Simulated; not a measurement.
# Pt: a trial structure relaxed, part 3 of 3

The task: take a trial cell of Pt to zero force and stress.

DFT PBE, scalar-relativistic, plane waves, PAW. Earlier steps stand in the parts before.

**4. Relaxation on the finer mesh**

The end of the coarse run is made exact in the group found at a tolerance of 0.06 Å and reduced to its primitive cell, now 3 atoms.

Input file input.yaml:

```yaml
crystal:
  lattice:
    - [4.5212125831, 0.0, 0.0]
    - [-2.2606062915, 3.9154849529, 0.0]
    - [0.0, 0.0, 2.7198653448]
  atoms:
    - { symbol: Pt, position: [0.0, 0.0, 0.0] }
    - { symbol: Pt, position: [0.6666666667, 0.3333333333, 0.5] }
    - { symbol: Pt, position: [0.3333333333, 0.6666666667, 0.5] }
basis:
  ecutwfc: 420
kpoints:
  mp_grid: { grid: [12, 12, 16] }
hamiltonian:
  xc: pbe
scf:
  occupations: { method: gaussian, width: 0.1 }
output:
  forces: true
  stress: true
  eigenvalues: true
  write_density: true
  write_potential: true
  elf: true
  volumetric_format: npy
relax:
  adjacent_minimum: "off"
  f_tol: 0.01
  max_steps: 80
  cell: { stress_tol: 0.05 }
```

On the command line:

```bash
$ dft run input.yaml --threads 1 --pin off --max-ram 2560MiB --backend cpu --events-out ev --progress --plain --runs-dir out
```

What it wrote:

```text
Warning: RAYON_NUM_THREADS=1 ignored (pool sized by the plan → 1); use --threads N
Engine: dft, x86_64-unknown-linux-gnu
Pseudopotentials: kind: paw
Pseudopotential: Pt, paw, valence charge 18, recommended cutoff 420 eV (normal), Pt.paw
Functional definition: PBE
  parameter kappa = 0.804
  parameter beta = 0.06672455060314922
  exchange = pbe_x(kappa = kappa, mu = beta*pi^2/3)
  correlation = pbe_c(beta = beta)
Crystal: 3 atoms, lattice volume = 48.149 Å³
Basis set: ecut = 420 eV, 939 PW (Γ), exchange–correlation on 64×64×40 points (8 copies of the dense FFT grid, shifted against one another)
Bands: 33, of which v1, the nominal top of the filled ones, is band 27 counted from 1 (26 counted from 0)
Symmetry: 24 space group operations
Space group: P6/mmm (ITA 191), of the structure as read, at distance tolerance 3.6e-5 Å
k-points: 171 of 2304
Non-local potential: Pt, projectors of the file, l = 0: 3, l = 1: 2, l = 2: 2, l = 3: 1
PAW form: soft (Blöchl's): semilocal exchange-correlation on the pseudo side does not see the compensation charge
PAW one-centre angular grid: Pt, 590 points (default); XC on 64 Gauss nodes
Initial density: superposition of atomic densities (neutral atoms: chi_scale 0, normalization atom), corrected by the library's trained network
Initial wavefunctions: pseudopotential atomic-orbital guess
Functional: x = pbe(κ = 0.804, μ = 0.2195149727645171), c = pbe(β = 0.06672455060314922)
SCF iter   1: F=—  HF=-37568.606836 eV  |F-HF|=—  |Δ(HF+E_count)|=         —  Δρ=7.24e-3  dr2=1.89e-2  ethr=1.77e-3  ⟨swp⟩=5.1  Hψ=19539  notcnv=0  defer=40
preconditioner: auto → Kerker (q_TF=auto, 2.781 Å⁻¹)  [metal: Δε(μ)=0.003 eV  Ē_g=8.752 eV  σ=0.100 eV  W_gap=0.02  n_scr=14 (ndim 8)  ℏωp=29.3 eV  f_vac=0.000  D(μ)=7.86/eV (n_scr^D=136)]
SCF iter   2: F=—  HF=-37568.609581 eV  |F-HF|=—  |Δ(HF+E_count)|=   2.74e-3  Δρ=3.70e-3  dr2=5.97e-3  ethr=3.50e-5  ⟨swp⟩=2.0  Hψ=8124  notcnv=0  defer=40
SCF iter   3: F=—  HF=-37568.609907 eV  |F-HF|=—  |Δ(HF+E_count)|=   3.26e-4  Δρ=5.57e-4  dr2=1.83e-4  ethr=1.11e-5  ⟨swp⟩=1.0  Hψ=5456  notcnv=0  defer=40
SCF iter   4: F=—  HF=-37568.609895 eV  |F-HF|=—  |Δ(HF+E_count)|=   1.16e-5  Δρ=1.08e-4  dr2=8.71e-6  ethr=3.39e-7  ⟨swp⟩=2.4  Hψ=8269  notcnv=0  defer=40
SCF iter   5: F=—  HF=-37568.609899 eV  |F-HF|=—  |Δ(HF+E_count)|=   3.30e-6  Δρ=3.13e-5  dr2=5.79e-7  ethr=1.61e-8  ⟨swp⟩=2.5  Hψ=8129  notcnv=0  defer=40
SCF iter   6: F=-37568.609899 eV  HF=-37568.609899 eV  |F-HF|=1.27e-9  |Δ(HF+E_count)|=   1.05e-8  Δρ=7.96e-6  dr2=2.30e-8  ethr=1.85e-10  ⟨swp⟩=10.1  Hψ=34030  notcnv=0
SCF 1 converged in 6 iterations: F = -37568.609899 eV  dr2 = 2.30e-8
relax step   1: F+E_penalty+E_count = -37568.60989873 eV  Δ(F+E_penalty+E_count) = +0.000e0 eV  max|allowed force component| = 4.318e-17 eV/Å  Δτ_max = 0.0000 Å  P = -0.326 GPa  Ω = 48.149 Å³  (6 SCF iters, dr2 threshold 1.00e-7 eV, accepted)
Crystal: 3 atoms, lattice volume = 47.936 Å³
Basis set: ecut = 420 eV, 951 PW (Γ), exchange–correlation on 64×64×40 points (8 copies of the dense FFT grid, shifted against one another)
Initial density: handed on by an earlier stage of this run
Initial wavefunctions: those handed on with the density
iter 1 solved again at ethr=4.89e-6 eV; its pass at ethr=3.10e-3 eV (dr2=2.64e-3 eV) is discarded
SCF iter   1: F=—  HF=-37568.610815 eV  |F-HF|=—  |Δ(HF+E_count)|=         —  Δρ=2.35e-3  dr2=2.45e-3  ethr=4.89e-6  ⟨swp⟩=2.0  Hψ=25413  notcnv=0
preconditioner: auto → Kerker (q_TF=auto, 2.783 Å⁻¹)  [metal: Δε(μ)=0.002 eV  Ē_g=8.805 eV  σ=0.100 eV  W_gap=0.01  n_scr=14 (ndim 8)  ℏωp=29.4 eV  f_vac=0.000  D(μ)=7.75/eV (n_scr^D=124)]
SCF iter   2: F=—  HF=-37568.610600 eV  |F-HF|=—  |Δ(HF+E_count)|=   2.16e-4  Δρ=8.22e-4  dr2=3.53e-4  ethr=4.54e-6  ⟨swp⟩=1.0  Hψ=5643  notcnv=0
SCF iter   3: F=—  HF=-37568.610575 eV  |F-HF|=—  |Δ(HF+E_count)|=   2.45e-5  Δρ=1.86e-4  dr2=1.44e-5  ethr=6.53e-7  ⟨swp⟩=1.0  Hψ=5643  notcnv=0
SCF iter   4: F=—  HF=-37568.610578 eV  |F-HF|=—  |Δ(HF+E_count)|=   3.07e-6  Δρ=2.18e-5  dr2=4.23e-7  ethr=2.66e-8  ⟨swp⟩=1.0  Hψ=5647  notcnv=0
iter 5 did not close the SCF: its close was put off for the readings that it lacked (scf_convergence_deferred on its scf_iter line)
SCF iter   5: F=-37568.610578 eV  HF=-37568.610578 eV  |F-HF|=4.18e-8  |Δ(HF+E_count)|=   6.21e-8  Δρ=7.49e-6  dr2=5.33e-8  ethr=7.84e-10  ⟨swp⟩=1.1  Hψ=5868  notcnv=0
SCF iter   6: F=-37568.610578 eV  HF=-37568.610578 eV  |F-HF|=5.24e-10  |Δ(HF+E_count)|=   5.76e-9  Δρ=1.97e-6  dr2=1.56e-9  ethr=9.86e-11  ⟨swp⟩=5.2  Hψ=28704  notcnv=0
SCF 2 converged in 6 iterations: F = -37568.610578 eV  dr2 = 1.56e-9
relax step   2: F+E_penalty+E_count = -37568.61057812 eV  Δ(F+E_penalty+E_count) = -6.794e-4 eV  max|allowed force component| = 6.785e-17 eV/Å  Δτ_max = 0.0000 Å  P = +0.712 GPa  Ω = 47.936 Å³  energy of the carried Pulay correction = +9.033e-5 eV  (6 SCF iters, dr2 threshold 3.00e-7 eV, accepted)
Crystal: 3 atoms, lattice volume = 48.113 Å³
iter 1 solved again at ethr=9.67e-7 eV; its pass at ethr=3.10e-3 eV (dr2=5.22e-4 eV) is discarded
SCF iter   1: F=—  HF=-37568.611461 eV  |F-HF|=—  |Δ(HF+E_count)|=         —  Δρ=8.87e-4  dr2=3.47e-4  ethr=9.67e-7  ⟨swp⟩=2.4  Hψ=24142  notcnv=0
preconditioner: auto → Kerker (q_TF=auto, 2.781 Å⁻¹)  [metal: Δε(μ)=0.003 eV  Ē_g=8.764 eV  σ=0.100 eV  W_gap=0.02  n_scr=14 (ndim 8)  ℏωp=29.3 eV  f_vac=0.000  D(μ)=7.84/eV (n_scr^D=136)]
SCF iter   2: F=—  HF=-37568.611431 eV  |F-HF|=—  |Δ(HF+E_count)|=   2.99e-5  Δρ=3.26e-4  dr2=5.11e-5  ethr=6.42e-7  ⟨swp⟩=1.0  Hψ=5643  notcnv=0
SCF iter   3: F=—  HF=-37568.611432 eV  |F-HF|=—  |Δ(HF+E_count)|=   5.82e-7  Δρ=7.95e-5  dr2=2.71e-6  ethr=9.46e-8  ⟨swp⟩=1.0  Hψ=5643  notcnv=0
iter 4 did not close the SCF: its close was put off for the readings that it lacked (scf_convergence_deferred on its scf_iter line)
SCF iter   4: F=-37568.611431 eV  HF=-37568.611431 eV  |F-HF|=1.86e-8  |Δ(HF+E_count)|=   2.28e-7  Δρ=1.29e-5  dr2=5.29e-8  ethr=5.03e-9  ⟨swp⟩=1.5  Hψ=5833  notcnv=0
iter 5 did not close the SCF: its close was put off for the readings that it lacked (scf_convergence_deferred on its scf_iter line)
SCF iter   5: F=-37568.611431 eV  HF=-37568.611431 eV  |F-HF|=1.18e-8  |Δ(HF+E_count)|=   2.18e-8  Δρ=4.86e-6  dr2=1.91e-8  ethr=9.80e-11  ⟨swp⟩=2.0  Hψ=8855  notcnv=0
SCF iter   6: F=-37568.611431 eV  HF=-37568.611431 eV  |F-HF|=1.55e-9  |Δ(HF+E_count)|=   1.68e-9  Δρ=2.00e-6  dr2=1.99e-9  ethr=3.54e-11  ⟨swp⟩=4.4  Hψ=29245  notcnv=0
SCF 3 converged in 6 iterations: F = -37568.611431 eV  dr2 = 1.99e-9
relax step   3: F+E_penalty+E_count = -37568.61143130 eV  Δ(F+E_penalty+E_count) = -8.532e-4 eV  max|allowed force component| = 1.665e-16 eV/Å  Δτ_max = 0.0000 Å  P = -0.165 GPa  Ω = 48.113 Å³  energy of the carried Pulay correction = +1.404e-5 eV  (6 SCF iters, dr2 threshold 3.00e-7 eV, accepted)
Crystal: 3 atoms, lattice volume = 48.072 Å³
iter 1 solved again at ethr=6.60e-9 eV; its pass at ethr=3.10e-3 eV (dr2=3.56e-6 eV) is discarded
SCF iter   1: F=—  HF=-37568.611464 eV  |F-HF|=—  |Δ(HF+E_count)|=         —  Δρ=9.35e-5  dr2=3.36e-6  ethr=6.60e-9  ⟨swp⟩=2.0  Hψ=23737  notcnv=0
preconditioner: auto → Kerker (q_TF=auto, 2.782 Å⁻¹)  [metal: Δε(μ)=0.001 eV  Ē_g=8.772 eV  σ=0.100 eV  W_gap=0.01  n_scr=14 (ndim 8)  ℏωp=29.3 eV  f_vac=0.000  D(μ)=7.85/eV (n_scr^D=136)]
SCF iter   2: F=—  HF=-37568.611466 eV  |F-HF|=—  |Δ(HF+E_count)|=   2.04e-6  Δρ=4.39e-5  dr2=7.04e-7  ethr=6.22e-9  ⟨swp⟩=1.0  Hψ=5643  notcnv=0
iter 3 did not close the SCF: its close was put off for the readings that it lacked (scf_convergence_deferred on its scf_iter line)
SCF iter   3: F=-37568.611466 eV  HF=-37568.611466 eV  |F-HF|=1.54e-8  |Δ(HF+E_count)|=   8.98e-8  Δρ=1.02e-5  dr2=4.12e-8  ethr=1.30e-9  ⟨swp⟩=1.0  Hψ=5645  notcnv=0
iter 4 did not close the SCF: its close was put off for the readings that it lacked (scf_convergence_deferred on its scf_iter line)
SCF iter   4: F=-37568.611466 eV  HF=-37568.611466 eV  |F-HF|=2.91e-11  |Δ(HF+E_count)|=   5.83e-9  Δρ=1.66e-6  dr2=9.81e-10  ethr=7.63e-11  ⟨swp⟩=1.9  Hψ=7750  notcnv=0
iter 5 did not close the SCF: its close was put off for the readings that it lacked (scf_convergence_deferred on its scf_iter line)
SCF iter   5: F=-37568.611466 eV  HF=-37568.611466 eV  |F-HF|=1.46e-11  |Δ(HF+E_count)|=  1.96e-10  Δρ=3.93e-7  dr2=5.70e-11  ethr=1.82e-12  ⟨swp⟩=2.1  Hψ=7903  notcnv=0
SCF iter   6: F=-37568.611466 eV  HF=-37568.611466 eV  |F-HF|=7.28e-12  |Δ(HF+E_count)|=    0.00e0  Δρ=7.83e-8  dr2=1.55e-12  ethr=1.00e-12  ⟨swp⟩=4.0  Hψ=23698  notcnv=0
SCF 4 converged in 6 iterations: F = -37568.611466 eV  dr2 = 1.55e-12
relax step   4: F+E_penalty+E_count = -37568.61146582 eV  Δ(F+E_penalty+E_count) = -3.452e-5 eV  max|allowed force component| = 6.168e-17 eV/Å  Δτ_max = 0.0000 Å  P = +0.033 GPa  Ω = 48.072 Å³  energy of the carried Pulay correction = +3.186e-5 eV  (6 SCF iters, accepted)
Initial wavefunctions: pseudopotential atomic-orbital guess (no wavefunctions were taken with the density)
iter 1 solved again at ethr=1.52e-8 eV; its pass at ethr=3.10e-3 eV (dr2=8.19e-6 eV) is discarded
SCF iter   1: F=—  HF=-37568.611427 eV  |F-HF|=—  |Δ(HF+E_count)|=         —  Δρ=1.31e-5  dr2=1.32e-8  ethr=1.52e-8  ⟨swp⟩=3.4  Hψ=34889  notcnv=0
SCF iter   2: F=—  HF=-37568.611431 eV  |F-HF|=—  |Δ(HF+E_count)|=   4.28e-6  Δρ=5.93e-6  dr2=2.44e-9  ethr=2.44e-11  ⟨swp⟩=2.1  Hψ=9982  notcnv=0
SCF iter   3: F=—  HF=-37568.611431 eV  |F-HF|=—  |Δ(HF+E_count)|=   3.39e-9  Δρ=1.57e-6  dr2=3.72e-10  ethr=4.53e-12  ⟨swp⟩=2.2  Hψ=9620  notcnv=0
iter 4 did not close the SCF: its close was put off for the readings that it lacked (scf_convergence_deferred on its scf_iter line)
SCF iter   4: F=-37568.611431 eV  HF=-37568.611431 eV  |F-HF|=1.46e-11  |Δ(HF+E_count)|=  2.76e-10  Δρ=1.43e-7  dr2=3.58e-12  ethr=1.00e-12  ⟨swp⟩=2.1  Hψ=7431  notcnv=0
iter 5 did not close the SCF: its close was put off for the readings that it lacked (scf_convergence_deferred on its scf_iter line)
SCF iter   5: F=-37568.611431 eV  HF=-37568.611431 eV  |F-HF|=7.28e-12  |Δ(HF+E_count)|=    0.00e0  Δρ=2.65e-8  dr2=4.86e-13  ethr=1.00e-12  ⟨swp⟩=1.0  Hψ=5643  notcnv=0
iter 6 did not close the SCF: its close was put off for the readings that it lacked (scf_convergence_deferred on its scf_iter line)
SCF iter   6: F=-37568.611431 eV  HF=-37568.611431 eV  |F-HF|=7.28e-12  |Δ(HF+E_count)|=  7.28e-12  Δρ=8.83e-9  dr2=5.56e-14  ethr=1.00e-12  ⟨swp⟩=1.0  Hψ=5643  notcnv=0
iter 7 did not close the SCF: its close was put off for the readings that it lacked (scf_convergence_deferred on its scf_iter line)
SCF iter   7: F=-37568.611431 eV  HF=-37568.611431 eV  |F-HF|=2.18e-11  |Δ(HF+E_count)|=  7.28e-12  Δρ=1.87e-9  dr2=3.18e-15  ethr=1.00e-12  ⟨swp⟩=1.0  Hψ=5643  notcnv=0
SCF iter   8: F=-37568.611431 eV  HF=-37568.611431 eV  |F-HF|=1.46e-11  |Δ(HF+E_count)|=  7.28e-12  Δρ=1.98e-10  dr2=1.29e-17  ethr=1.00e-12  ⟨swp⟩=1.7  Hψ=12818  notcnv=0
SCF 5 converged in 8 iterations: F = -37568.611431 eV  dr2 = 1.29e-17
relax step   5: F+E_penalty+E_count = -37568.61143143 eV  Δ(F+E_penalty+E_count) = +3.439e-5 eV  max|allowed force component| = 5.551e-17 eV/Å  Δτ_max = 0.0000 Å  P = +0.033 GPa  Ω = 48.072 Å³  stress off target by 4.65e-2 GPa  SCF on the basis re-selected at this cell (its energy is not comparable with the rows above)  (8 SCF iters)
basis re-selected at this cell: Δ(F+E_penalty+E_count) = +3.439e-5 eV, ΔP = +0.001 GPa vs the last step (what re-selecting the basis moved, of the pressure what is left beyond the Pulay correction that the steps carried, after the strain that the cell walked since its last selection, with what the two solves' SCF thresholds leave and, on support functions, any second-order correction that the steps lacked; it is no measure of the basis error at this ecutwfc). This SCF's stress stands 4.65e-2 GPa from its target on what of the cell is left free (relax.cell.stress_tol is 5.00e-2 GPa) and its largest allowed force component is 5.55e-17 eV/Å (relax.f_tol is 1.00e-2 eV/Å): within both
SCF converged after 8 iterations
Free energy (F): -37568.611431 eV
Harris-Foulkes:  -37568.611431 eV  (|F-HF|=1.46e-11)
Internal energy: -37568.572192 eV  (E = F + TS)
E sigma→0 (E₀):  -37568.591812 eV
Entropy (-TS):   -0.039240 eV (-13.080 meV/atom)
Fermi energy:    21.505404 eV
--- Per-component energies (eV) ---
  E_band       = -468.301275
  E_kinetic    = 1911.051721
  E_local      = -4649.559933  (includes V_loc(G=0)·N_el)
  E_nonlocal   = 600.075989
  E_hartree    = 1721.418993
  E_xc         = -784.326163
  E_vxc        = -907.122706  (∫ρ·V_xc dr)
  E_paw        = -28362.071293  (= ΣΔE_a)
  E_vpaw       = -865.584913  (= ΣTr[D̂ρ^β])
  E_aug_tail   = 0.000580  (compensation charges beyond the density's cutoff)
  E_ewald      = -8005.162086
  E_smearing   = -0.039240  (= −TS)
  E_closure    = 0.000000  (closes the sum)
  Σ components = -37568.611431   (vs F -37568.611431, Δ=0.00e0)
--- Forces (eV/Å), atoms counted from 1 ---
  atom   1  Pt    -0.00000000    -0.00000000     0.00000000
  atom   2  Pt     0.00000000     0.00000000     0.00000000
  atom   3  Pt    -0.00000000    -0.00000000    -0.00000000
  max |Σ_I F_I| component: 3.70e-17 eV/Å
--- Stress (GPa, compression-positive) ---
        0.046456       0.000000      -0.000000
        0.000000       0.046456      -0.000000
       -0.000000      -0.000000       0.006830
  P = ⅓ Tr σ = 0.0332 GPa (0.332 kbar)
--- Band table (eV; the first three rows and the last of 171) ---
  k-point 0: bands = ["-76.7887", "-76.7498", "-76.4951", "-31.1886", "-31.1886", "-30.9116", "-30.9116", "-30.8008", "-30.7320", "-30.6447", "-30.6447", "-30.6355", "12.0091", "15.3300", "16.8621", "17.5134", "17.5134", "17.5549", "17.5549", "17.5788", "18.6506", "18.6506", "19.5989", "19.5989", "19.7252", "19.7252", "21.8362", "21.8362", "26.4411", "27.3989", "28.7453", "28.7453", "28.7910"]
  k-point 1: bands = ["-76.7880", "-76.7492", "-76.4945", "-31.1874", "-31.1874", "-30.9094", "-30.9094", "-30.8131", "-30.7440", "-30.6483", "-30.6447", "-30.6447", "12.1163", "15.4460", "17.0203", "17.4484", "17.4484", "17.4910", "17.4910", "17.6885", "18.5639", "18.5639", "19.7027", "19.7027", "19.7128", "19.7128", "21.7735", "21.7735", "26.4260", "27.4263", "28.8730", "28.8730", "28.8782"]
  k-point 2: bands = ["-76.7863", "-76.7476", "-76.4928", "-31.1838", "-31.1838", "-30.9030", "-30.9030", "-30.8478", "-30.7782", "-30.6848", "-30.6449", "-30.6449", "12.4282", "15.7766", "17.2396", "17.2396", "17.3126", "17.3126", "17.4867", "18.0201", "18.4344", "18.4344", "19.6280", "19.6280", "19.9507", "19.9507", "21.6225", "21.6225", "26.3849", "27.5085", "29.0945", "29.0945", "29.2447"]
  k-point 170: bands = ["-76.7535", "-76.7535", "-76.4795", "-31.2161", "-31.0876", "-31.0876", "-31.0031", "-31.0031", "-30.9389", "-30.8146", "-30.6426", "-30.6426", "15.1438", "16.2814", "16.2814", "16.6200", "17.0606", "17.0606", "17.8909", "17.8909", "19.0561", "19.0561", "19.4759", "21.5204", "21.6947", "22.2160", "22.2160", "22.9951", "25.8541", "25.8541", "27.2381", "27.2381", "27.4375"]
--- Relaxed structure (4 steps of the walk, 4 accepted, 1 SCFs on fresh bases) ---
  F+E_penalty+E_count = -37568.61143143 eV   max|allowed force component| = 5.551e-17 eV/Å   (the final SCF, on the basis selected at the relaxed cell)
  cell:  # Å, volume = 48.0723 Å³
    - [4.528926815944089, -2.8916809125781153e-11, 0.0]
    - [-2.264463407947002, 3.9221656745026103, 0.0]
    - [0.0, 0.0, 2.7062839624784534]
  atoms:
    - { symbol: Pt, position: [4.3561951403865107e-35, 2.3227440001306967e-35, 0.0] }
    - { symbol: Pt, position: [0.6666666666666665, 0.33333333333333326, 0.5] }
    - { symbol: Pt, position: [0.33333333333333326, 0.6666666666666666, 0.5] }
```

Wall time 2 min (1 thread of Intel Xeon at 2.50GHz (Skylake/Cascade Lake), shared host); peak memory 0.5 GiB.

Relaxation path:

```
step  energy from step 1 (eV/cell)  largest force component (eV/Å)  pressure (GPa)  volume (Å³)
   1                        0.0000                          0.0000           -0.33        48.15
   2                       -0.0007                          0.0000            0.71        47.94
   3                       -0.0015                          0.0000           -0.17        48.11
   4                       -0.0016                          0.0000            0.03        48.07
   5                       -0.0015                          0.0000            0.03        48.07
```

Step 1 is the start. Step 5 repeats the geometry before it on a plane-wave basis chosen anew for that cell, so its energy need not be comparable with the rows above.

|  | before | after | change |
| --- | --- | --- | --- |
| a (Å) | 4.521 | 4.529 | +0.2 % |
| b (Å) | 4.521 | 4.529 | +0.2 % |
| c (Å) | 2.720 | 2.706 | -0.5 % |
| volume (Å³/atom) | 16.05 | 16.02 | -0.2 % |
| shortest distance (Å) | 2.610 | 2.615 | +0.2 % |
| space group (0.01 Å) | P6/mmm | P6/mmm | same |

Forces and stress were held to the start's 24 operations: a distortion of lower symmetry was not tested.

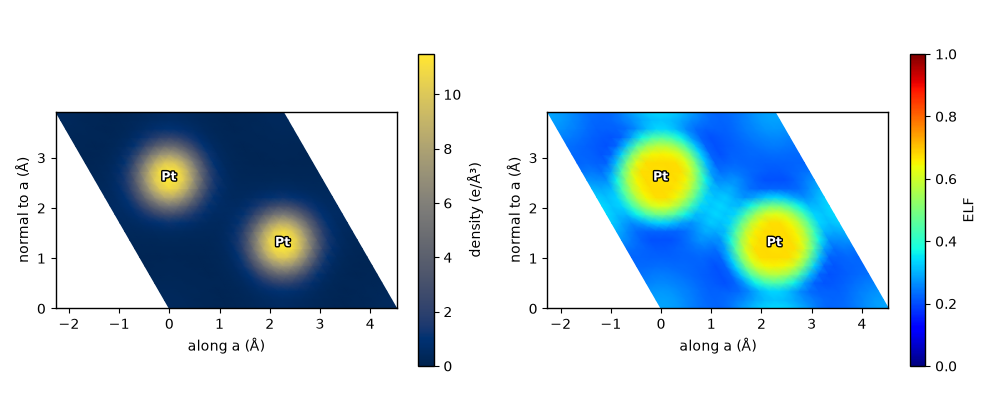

Density (left) and ELF (right) in a lattice plane of the grid's cell (edges 4.53 and 4.53 Å, at 0.500 of the third edge), which holds Pt. Only atoms in the plane are labelled. Both are smooth fields of the valence electrons: close to the nuclei they are not physical.

**5. Variant: xc revpbe, mixing.algorithm anderson, mixing.beta 0.7, mixing.ndim 8**

Changes to input.yaml since step 4:

```diff
@@ -14,13 +14,10 @@
 hamiltonian:
-  xc: pbe
+  xc: revpbe
 scf:
   occupations: { method: gaussian, width: 0.1 }
+  mixing: { algorithm: anderson, beta: 0.7, ndim: 8 }
 output:
   forces: true
+  eigenvalues: true
   stress: true
-  eigenvalues: true
-  write_density: true
-  write_potential: true
-  elf: true
-  volumetric_format: npy
 relax:
```

On the command line:

```bash
$ dft run input.yaml --threads 1 --pin off --max-ram 2560MiB --backend cpu --events-out ev --progress --plain --runs-dir out
```

What it wrote (excerpt; [...] marks lines left out):

```text
Warning: RAYON_NUM_THREADS=1 ignored (pool sized by the plan → 1); use --threads N
[...]
[... 2 set-up lines as earlier in the session ...]
Functional definition: revPBE
[...]
Crystal: 3 atoms, lattice volume = 48.149 Å³
Basis set: ecut = 420 eV, 939 PW (Γ), exchange–correlation on 64×64×40 points (8 copies of the dense FFT grid, shifted against one another)
[...]
  F+E_penalty+E_count = -37598.04321646 eV   max|allowed force component| = 9.252e-17 eV/Å   (the final SCF, on the basis selected at the relaxed cell)
  cell:  # Å, volume = 48.6873 Å³
    - [4.548434268113515, -2.9041362608722974e-11, 0.0]
    - [-2.274217134031607, 3.9390596236445052, 0.0]
    - [0.0, 0.0, 2.717447788804728]
  atoms:
    - { symbol: Pt, position: [2.4165464424887686e-35, -1.3663199998798241e-36, 0.0] }
    - { symbol: Pt, position: [0.6666666666666665, 0.33333333333333326, 0.5] }
    - { symbol: Pt, position: [0.33333333333333326, 0.6666666666666665, 0.5] }
```

It took 2.1 min on 1 thread of Intel Xeon at 2.50GHz (Skylake/Cascade Lake), shared host; peak memory 0.49 GiB.

| run | ending | energy change | pressure (GPa) | gap (eV) | force (eV/Å) | cycles | time |
| --- | --- | --- | --- | --- | --- | --- | --- |
| step 4 | converged | - | 0.0 | 0.00 | 0.00 | - | 2 min |
| variant | converged | not comparable | 0.0 | 0.00 | 0.00 | - | 2.1 min |

After a change of functional the difference of the totals has no physical meaning; the final volume goes from 48.07 to 48.69 Å³.

**6. Summary of results**

The summary covers parts 1 to 3. Changes of volume or cell count from the first structure of part 1.

| quantity | value |
| --- | --- |
| symmetry at the end (tolerance 0.05 Å) | space group P6/mmm (No. 191) |
| conventional cell | a = 4.529 Å, b = 4.529 Å, c = 2.706 Å, α = 90.00°, β = 90.00°, γ = 120.00° |
| volume | 16.02 Å³/atom |
| energy over the standard state | +0.15 eV/atom |
| gap on the mesh | none (metal) |

The space group P6/mmm (No. 191) is kept, and the volume per atom grows by 6.4 % from the first guess. It lies above the element's standard state, so it is metastable at best. No finished test with a distortion of lower symmetry is shown, so the end may be a saddle point. Spin-orbit coupling is left out for Pt.
